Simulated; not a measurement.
# C3H9NO: molecular dynamics (part 1 of 3)

C3H9NO, SMILES CN(C)CO, computed with RKS r2SCAN-rvv10/def2-SVP.

The geometry comes from this level: PBE0-D4/def2-TZVP.

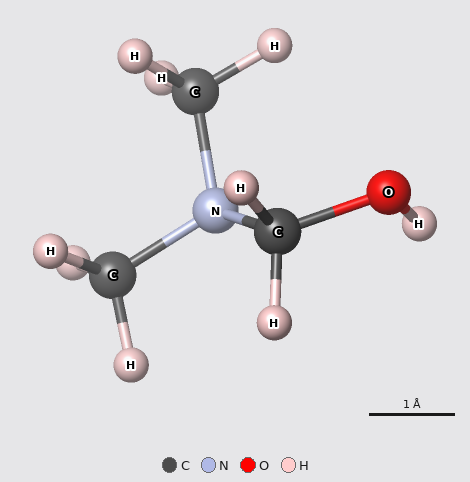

**Figure 1.** The starting structure (ball-and-stick view, seen at a tilt).

### Input
```yaml
crystal:
  periodic: [false, false, false]
  atoms:
    - {symbol: C, position_ang: [-0.651254, 1.243993, 0.056612]}
    - {symbol: N, position_ang: [-0.292429, -0.153385, 0.163014]}
    - {symbol: C, position_ang: [0.365107, -0.445269, 1.413961]}
    - {symbol: C, position_ang: [0.465932, -0.607841, -0.972937]}
    - {symbol: O, position_ang: [-0.315694, -0.639507, -2.133784]}
    - {symbol: H, position_ang: [-1.365044, 1.504677, 0.841053]}
    - {symbol: H, position_ang: [0.224272, 1.910496, 0.152234]}
    - {symbol: H, position_ang: [-1.117404, 1.428176, -0.911176]}
    - {symbol: H, position_ang: [-0.289629, -0.171417, 2.244115]}
    - {symbol: H, position_ang: [0.575693, -1.514732, 1.486608]}
    - {symbol: H, position_ang: [1.315589, 0.102438, 1.543343]}
    - {symbol: H, position_ang: [0.865707, -1.600709, -0.725690]}
    - {symbol: H, position_ang: [1.315376, 0.053839, -1.212149]}
    - {symbol: H, position_ang: [-1.109221, -1.139860, -1.916506]}
basis:
  gaussian: {orbitals: def2-SVP}
hamiltonian: {xc: {name: r2SCAN}, dispersion: rvv10}
md: {timestep: 1 fs, n_steps: 50, ensemble: nve, temperature: 1500, initial_velocities: maxwell_boltzmann, seed: 279}
```

Launch command:
```bash
dft run in.yaml --threads 4 --pin off --events-out ev --progress --plain --max-ram 10444MiB
```

### What the program printed
```
Functional definition: r2SCAN+rVV10
  name "r2SCAN+rVV10"
  cite "Furness, Kaplan, Ning, Perdew & Sun, J. Phys. Chem. Lett. 11, 8208 (2020) doi:10.1021/acs.jpclett.0c02405"
  cite "Furness, Kaplan, Ning, Perdew & Sun, J. Phys. Chem. Lett. 11, 9248 (2020) doi:10.1021/acs.jpclett.0c03077"
  cite "Vydrov & Van Voorhis, J. Chem. Phys. 133, 244103 (2010) doi:10.1063/1.3521275"
  cite "Sabatini, Gorni & de Gironcoli, Phys. Rev. B 87, 041108(R) (2013) doi:10.1103/PhysRevB.87.041108"
  cite "Ning et al., Phys. Rev. B 106, 075422 (2022) doi:10.1103/PhysRevB.106.075422"
  parent "r2scan"
  parameter k0 = 0.174
  parameter k1 = 0.065
  parameter a1 = 4.9479
  exchange = r2scan_x(k0 = k0, k1 = k1, a1 = a1)
  correlation = r2scan_c + rvv10(11.95, 0.0093)
1311 factors; their error is unknown
mean field evaluation 1: about -6774.6733 eV, gradient 6.2e1 eV
mean field evaluation 2: about -6767.2963 eV, gradient 8.5e1 eV
mean field evaluation 4: about -6783.6372 eV, gradient 3.8e0 eV
mean field evaluation 8: about -6783.5995 eV, gradient 3.9e-1 eV
mean field evaluation 16: about -6783.5998 eV, gradient 4.0e-5 eV
mean field -6783.59978449 eV, -249.2926939909 hartree, gradient 1.5e-5 eV, S^2 0.000000; 0 other end points of the search recorded, 0 dependent functions left out
the calculation of the forces begins
reference -6783.59979441 eV, -249.2926943554 hartree; 21, 21 occupied and 94, 94 virtual orbitals, 1311 factors
md step     0: t =     0.00 fs  T =  1500.0 K  F+E_penalty+E_count = -6783.59978449 eV  E_kin = 2.326680 eV  conserved = -6781.27310451 eV  (28 SCF iters)
these checks for a lower state are left out or cut short: starts, cluster_reference, orbital_swaps, neighbouring_geometries, increment
1311 factors; their error is unknown
mean field -6783.22984711 eV, -249.2790990428 hartree, gradient 8.0e-6 eV, S^2 0.000000; 0 other end points of the search recorded, 0 dependent functions left out
the calculation of the forces begins
reference -6783.22985704 eV, -249.2790994078 hartree; 21, 21 occupied and 94, 94 virtual orbitals, 1311 factors
md step     1: t =     1.00 fs  T =  1284.0 K  F+E_penalty+E_count = -6783.22984711 eV  E_kin = 1.991660 eV  conserved = -6781.23818724 eV  (30 SCF iters)
[... from here on the SCF iterations and repeated set-up lines of each step are left out, up to the last step ...]
md step     2: t =     2.00 fs  T =   890.3 K  F+E_penalty+E_count = -6782.57179104 eV  E_kin = 1.381004 eV  conserved = -6781.19078661 eV  (29 SCF iters)
md step     3: t =     3.00 fs  T =   697.7 K  F+E_penalty+E_count = -6782.28245958 eV  E_kin = 1.082288 eV  conserved = -6781.20017193 eV  (30 SCF iters)
md step     4: t =     4.00 fs  T =   681.9 K  F+E_penalty+E_count = -6782.27849494 eV  E_kin = 1.057636 eV  conserved = -6781.22085888 eV  (30 SCF iters)
md step     5: t =     5.00 fs  T =   660.8 K  F+E_penalty+E_count = -6782.24346525 eV  E_kin = 1.024911 eV  conserved = -6781.21855385 eV  (30 SCF iters)
md step     6: t =     6.00 fs  T =   618.5 K  F+E_penalty+E_count = -6782.16832216 eV  E_kin = 0.959376 eV  conserved = -6781.20894635 eV  (30 SCF iters)
md step     7: t =     7.00 fs  T =   628.3 K  F+E_penalty+E_count = -6782.18532146 eV  E_kin = 0.974537 eV  conserved = -6781.21078417 eV  (31 SCF iters)
md step     8: t =     8.00 fs  T =   676.8 K  F+E_penalty+E_count = -6782.27823650 eV  E_kin = 1.049749 eV  conserved = -6781.22848792 eV  (31 SCF iters)
md step     9: t =     9.00 fs  T =   697.5 K  F+E_penalty+E_count = -6782.29091337 eV  E_kin = 1.081887 eV  conserved = -6781.20902644 eV  (31 SCF iters)
md step    10: t =    10.00 fs  T =   851.4 K  F+E_penalty+E_count = -6782.52337398 eV  E_kin = 1.320657 eV  conserved = -6781.20271688 eV  (29 SCF iters)
md step    11: t =    11.00 fs  T =  1122.0 K  F+E_penalty+E_count = -6782.99681320 eV  E_kin = 1.740394 eV  conserved = -6781.25641894 eV  (30 SCF iters)
md step    12: t =    12.00 fs  T =  1145.7 K  F+E_penalty+E_count = -6783.01963136 eV  E_kin = 1.777139 eV  conserved = -6781.24249279 eV  (30 SCF iters)
md step    13: t =    13.00 fs  T =   953.6 K  F+E_penalty+E_count = -6782.68599906 eV  E_kin = 1.479193 eV  conserved = -6781.20680647 eV  (30 SCF iters)
md step    14: t =    14.00 fs  T =   799.4 K  F+E_penalty+E_count = -6782.44991188 eV  E_kin = 1.240015 eV  conserved = -6781.20989706 eV  (31 SCF iters)
md step    15: t =    15.00 fs  T =   707.1 K  F+E_penalty+E_count = -6782.31211898 eV  E_kin = 1.096863 eV  conserved = -6781.21525628 eV  (31 SCF iters)
md step    16: t =    16.00 fs  T =   631.1 K  F+E_penalty+E_count = -6782.18962483 eV  E_kin = 0.978937 eV  conserved = -6781.21068766 eV  (31 SCF iters)
md step    17: t =    17.00 fs  T =   587.4 K  F+E_penalty+E_count = -6782.12079266 eV  E_kin = 0.911138 eV  conserved = -6781.20965503 eV  (31 SCF iters)
md step    18: t =    18.00 fs  T =   591.1 K  F+E_penalty+E_count = -6782.12370052 eV  E_kin = 0.916890 eV  conserved = -6781.20681085 eV  (48 SCF iters)
md step    19: t =    19.00 fs  T =   657.1 K  F+E_penalty+E_count = -6782.23118125 eV  E_kin = 1.019269 eV  conserved = -6781.21191188 eV  (31 SCF iters)
md step    20: t =    20.00 fs  T =   738.3 K  F+E_penalty+E_count = -6782.37312170 eV  E_kin = 1.145187 eV  conserved = -6781.22793497 eV  (31 SCF iters)
md step    21: t =    21.00 fs  T =   751.6 K  F+E_penalty+E_count = -6782.38429232 eV  E_kin = 1.165758 eV  conserved = -6781.21853427 eV  (30 SCF iters)
md step    22: t =    22.00 fs  T =   771.2 K  F+E_penalty+E_count = -6782.41111661 eV  E_kin = 1.196182 eV  conserved = -6781.21493423 eV  (31 SCF iters)
md step    23: t =    23.00 fs  T =   802.7 K  F+E_penalty+E_count = -6782.48209335 eV  E_kin = 1.245038 eV  conserved = -6781.23705502 eV  (31 SCF iters)
md step    24: t =    24.00 fs  T =   738.2 K  F+E_penalty+E_count = -6782.35970447 eV  E_kin = 1.144981 eV  conserved = -6781.21472366 eV  (30 SCF iters)
md step    25: t =    25.00 fs  T =   677.4 K  F+E_penalty+E_count = -6782.26413733 eV  E_kin = 1.050667 eV  conserved = -6781.21347011 eV  (31 SCF iters)
md step    26: t =    26.00 fs  T =   638.5 K  F+E_penalty+E_count = -6782.21224292 eV  E_kin = 0.990356 eV  conserved = -6781.22188673 eV  (31 SCF iters)
md step    27: t =    27.00 fs  T =   556.4 K  F+E_penalty+E_count = -6782.07685986 eV  E_kin = 0.863034 eV  conserved = -6781.21382594 eV  (31 SCF iters)
md step    28: t =    28.00 fs  T =   482.4 K  F+E_penalty+E_count = -6781.95022413 eV  E_kin = 0.748308 eV  conserved = -6781.20191574 eV  (31 SCF iters)
md step    29: t =    29.00 fs  T =   520.3 K  F+E_penalty+E_count = -6782.00472475 eV  E_kin = 0.807057 eV  conserved = -6781.19766761 eV  (31 SCF iters)
md step    30: t =    30.00 fs  T =   705.5 K  F+E_penalty+E_count = -6782.30238684 eV  E_kin = 1.094339 eV  conserved = -6781.20804787 eV  (31 SCF iters)
md step    31: t =    31.00 fs  T =   935.9 K  F+E_penalty+E_count = -6782.68430477 eV  E_kin = 1.451705 eV  conserved = -6781.23259956 eV  (30 SCF iters)
md step    32: t =    32.00 fs  T =  1027.7 K  F+E_penalty+E_count = -6782.83029978 eV  E_kin = 1.594144 eV  conserved = -6781.23615615 eV  (29 SCF iters)
md step    33: t =    33.00 fs  T =   992.4 K  F+E_penalty+E_count = -6782.74852696 eV  E_kin = 1.539403 eV  conserved = -6781.20912360 eV  (30 SCF iters)
md step    34: t =    34.00 fs  T =  1000.7 K  F+E_penalty+E_count = -6782.77495688 eV  E_kin = 1.552206 eV  conserved = -6781.22275118 eV  (29 SCF iters)
md step    35: t =    35.00 fs  T =  1003.5 K  F+E_penalty+E_count = -6782.78394705 eV  E_kin = 1.556506 eV  conserved = -6781.22744110 eV  (29 SCF iters)
md step    36: t =    36.00 fs  T =   922.9 K  F+E_penalty+E_count = -6782.65582414 eV  E_kin = 1.431525 eV  conserved = -6781.22429931 eV  (29 SCF iters)
md step    37: t =    37.00 fs  T =   765.9 K  F+E_penalty+E_count = -6782.40670290 eV  E_kin = 1.188065 eV  conserved = -6781.21863753 eV  (29 SCF iters)
md step    38: t =    38.00 fs  T =   578.6 K  F+E_penalty+E_count = -6782.10607597 eV  E_kin = 0.897460 eV  conserved = -6781.20861611 eV  (30 SCF iters)
md step    39: t =    39.00 fs  T =   439.9 K  F+E_penalty+E_count = -6781.88579410 eV  E_kin = 0.682371 eV  conserved = -6781.20342280 eV  (30 SCF iters)
md step    40: t =    40.00 fs  T =   402.6 K  F+E_penalty+E_count = -6781.82628790 eV  E_kin = 0.624523 eV  conserved = -6781.20176521 eV  (30 SCF iters)
md step    41: t =    41.00 fs  T =   493.0 K  F+E_penalty+E_count = -6781.96457455 eV  E_kin = 0.764749 eV  conserved = -6781.19982569 eV  (30 SCF iters)
md step    42: t =    42.00 fs  T =   710.7 K  F+E_penalty+E_count = -6782.31750269 eV  E_kin = 1.102406 eV  conserved = -6781.21509708 eV  (30 SCF iters)
md step    43: t =    43.00 fs  T =   908.8 K  F+E_penalty+E_count = -6782.65527284 eV  E_kin = 1.409601 eV  conserved = -6781.24567169 eV  (30 SCF iters)
md step    44: t =    44.00 fs  T =   896.9 K  F+E_penalty+E_count = -6782.61793165 eV  E_kin = 1.391186 eV  conserved = -6781.22674583 eV  (30 SCF iters)
md step    45: t =    45.00 fs  T =   842.0 K  F+E_penalty+E_count = -6782.50149535 eV  E_kin = 1.306064 eV  conserved = -6781.19543145 eV  (30 SCF iters)
md step    46: t =    46.00 fs  T =   946.4 K  F+E_penalty+E_count = -6782.69455365 eV  E_kin = 1.467904 eV  conserved = -6781.22664988 eV  (29 SCF iters)
md step    47: t =    47.00 fs  T =  1030.4 K  F+E_penalty+E_count = -6782.83286830 eV  E_kin = 1.598202 eV  conserved = -6781.23466581 eV  (28 SCF iters)
md step    48: t =    48.00 fs  T =   961.2 K  F+E_penalty+E_count = -6782.72078163 eV  E_kin = 1.491010 eV  conserved = -6781.22977117 eV  (28 SCF iters)
md step    49: t =    49.00 fs  T =   760.2 K  F+E_penalty+E_count = -6782.39837793 eV  E_kin = 1.179232 eV  conserved = -6781.21914620 eV  (30 SCF iters)
these checks for a lower state are left out or cut short: starts, cluster_reference, orbital_swaps, neighbouring_geometries, increment
1311 factors; their error is unknown
mean field -6782.02497866 eV, -249.2348209443 hartree, gradient 2.3e-5 eV, S^2 0.000000; 0 other end points of the search recorded, 0 dependent functions left out
the calculation of the forces begins
reference -6782.02498888 eV, -249.2348213195 hartree; 21, 21 occupied and 94, 94 virtual orbitals, 1311 factors
1311 factors; their error is unknown
mean field -6782.02497866 eV, -249.2348209443 hartree, gradient 3.0e-5 eV, S^2 0.000000; 1 other end points of the search recorded, 0 dependent functions left out
the calculation of the forces begins
reference -6782.02498887 eV, -249.2348213195 hartree; 21, 21 occupied and 94, 94 virtual orbitals, 1311 factors
md step    50: t =    50.00 fs  T =   530.7 K  F+E_penalty+E_count = -6782.02497866 eV  E_kin = 0.823130 eV  conserved = -6781.20184914 eV  (30 SCF iters)
```

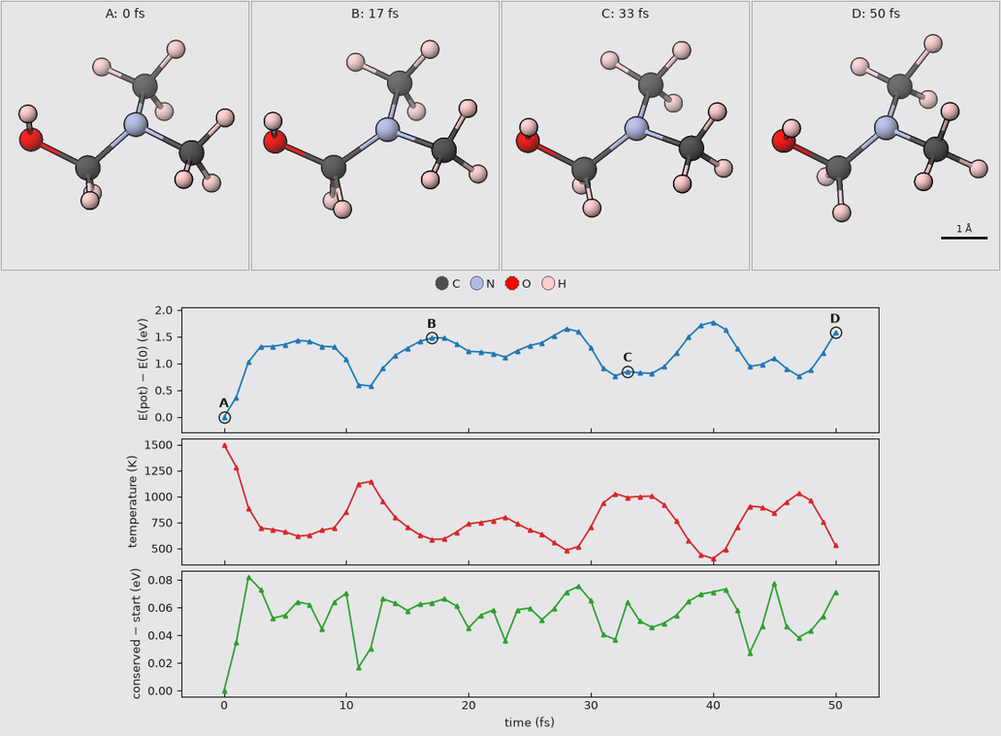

**Figure 2.** Frames of the molecular dynamics (ball-and-stick, seen at an oblique angle) above the curves, on which the letters mark them. The trajectory kept here has 51 frames over 50 fs. The temperature starts at 1500 K, ranges from 403 to 1500 K and averages 759 K over the second half. The potential energy ends 1.575 eV above its first value. The conserved quantity stays within 0.082 eV. After an unweighted best fit of the last frame on the first, the root-mean-square displacement is 0.41 Å, and H14 has moved furthest (0.69 Å).

```
Total energy: -6782.02498887 eV, -249.2348213195 hartree
Atom 0 at    -0.573372     1.342807     0.146493 Å, force    -2.230371     2.042881     2.436104 eV/Å
Atom 1 at    -0.169674    -0.027896     0.095721 Å, force     0.587566     1.737116    -0.203328 eV/Å
Atom 2 at     0.215069    -0.567719     1.302578 Å, force    -0.306011    -2.080979     3.250763 eV/Å
Atom 3 at     0.537763    -0.426087    -1.040281 Å, force     1.293886     0.735334    -3.749076 eV/Å
Atom 4 at    -0.391890    -0.881527    -2.016580 Å, force     1.535803     1.977062    -1.746892 eV/Å
Atom 5 at    -1.392114     1.683175     0.985011 Å, force     1.092028    -1.834265    -1.778954 eV/Å
Atom 6 at     0.107149     2.148675     0.478260 Å, force     1.361464    -0.481539    -0.283411 eV/Å
Atom 7 at    -0.978764     1.692599    -0.782599 Å, force    -0.430898    -0.032436    -0.977418 eV/Å
Atom 8 at    -0.725691    -0.751560     1.846858 Å, force     0.008434     0.372001     0.818453 eV/Å
Atom 9 at     0.539908    -1.615998     1.209996 Å, force     0.384747     0.034941    -0.415926 eV/Å
Atom 10 at     0.948179    -0.093155     2.030048 Å, force    -0.343983     0.292876    -0.899951 eV/Å
Atom 11 at     1.234204    -1.340056    -0.871327 Å, force    -0.360396     1.758006     0.386807 eV/Å
Atom 12 at     1.111833     0.566794    -1.675636 Å, force    -1.106361    -2.861155     1.947280 eV/Å
Atom 13 at    -0.921885    -1.504094    -1.585298 Å, force    -1.485908    -1.659843     1.215550 eV/Å
Dipole moment:     0.034712    -0.059525     0.396732 e Å
```

### Trajectory as extended XYZ (Å, eV, eV/Å), 33 of the 51 frames kept, from step=0 to step=50
```
14
Properties=species:S:1:pos:R:3:forces:R:3 step=0 time_fs=0.0 energy=-6783.59978 temperature=1500.0
C    -0.6513    1.2440    0.0566    0.0030  -0.1988   0.0290
N    -0.2924   -0.1534    0.1630   -0.0331  -0.0503   0.0474
C     0.3651   -0.4453    1.4140   -0.1576   0.0114  -0.1680
C     0.4659   -0.6078   -0.9729   -0.4105  -0.0126  -0.2189
O    -0.3157   -0.6395   -2.1338    0.2014   0.2576  -0.2116
H    -1.3650    1.5047    0.8411   -0.2160   0.1036   0.2249
H     0.2243    1.9105    0.1522    0.2571   0.2260   0.0223
H    -1.1174    1.4282   -0.9112   -0.1230   0.0303  -0.3079
H    -0.2896   -0.1714    2.2441   -0.1707   0.0769   0.2729
H     0.5757   -1.5147    1.4866    0.0743  -0.3133   0.0440
H     1.3156    0.1024    1.5433    0.3030   0.1627   0.0611
H     0.8657   -1.6007   -0.7257    0.1820  -0.3230   0.1382
H     1.3154    0.0538   -1.2121    0.3050   0.1949  -0.0696
H    -1.1092   -1.1399   -1.9165   -0.2151  -0.1653   0.1362
14
Properties=species:S:1:pos:R:3:forces:R:3 step=2 time_fs=2.0 energy=-6782.57179 temperature=890.3
C    -0.6461    1.2170    0.0746    1.0037   0.4899  -3.9502
N    -0.2802   -0.1164    0.1466    0.5482  -2.3272   1.1466
C     0.3546   -0.4527    1.4326   -1.1375  -0.3648   0.6167
C     0.4636   -0.6021   -0.9730    0.6729   3.6932  -1.8382
O    -0.3198   -0.6568   -2.1543   -1.5094  -0.8099   0.8821
H    -1.2523    1.5317    0.7914   -3.6244   0.9055   3.7864
H     0.1357    1.9284    0.1895    2.0265   0.9640  -0.1359
H    -1.1263    1.4708   -0.8879    0.0469  -0.3084   0.0317
H    -0.3180   -0.2103    2.3336    0.6738  -0.0722  -1.2756
H     0.6123   -1.5342    1.5540   -0.2805   0.4222  -0.4666
H     1.2860    0.0986    1.5396    0.6791   0.4651   0.3214
H     0.7609   -1.5674   -0.7316    1.3968  -2.2340   0.6781
H     1.4417    0.1622   -1.2843   -2.1934  -2.0118   0.7904
H    -1.1379   -1.2053   -1.8840    1.6973   1.1885  -0.5868
```

Run time: the run behind this (14 atoms in its input) needed 2.5 min of wall time on 4 threads of Intel Xeon Platinum 8259CL. The host was shared, and the program was a development build.
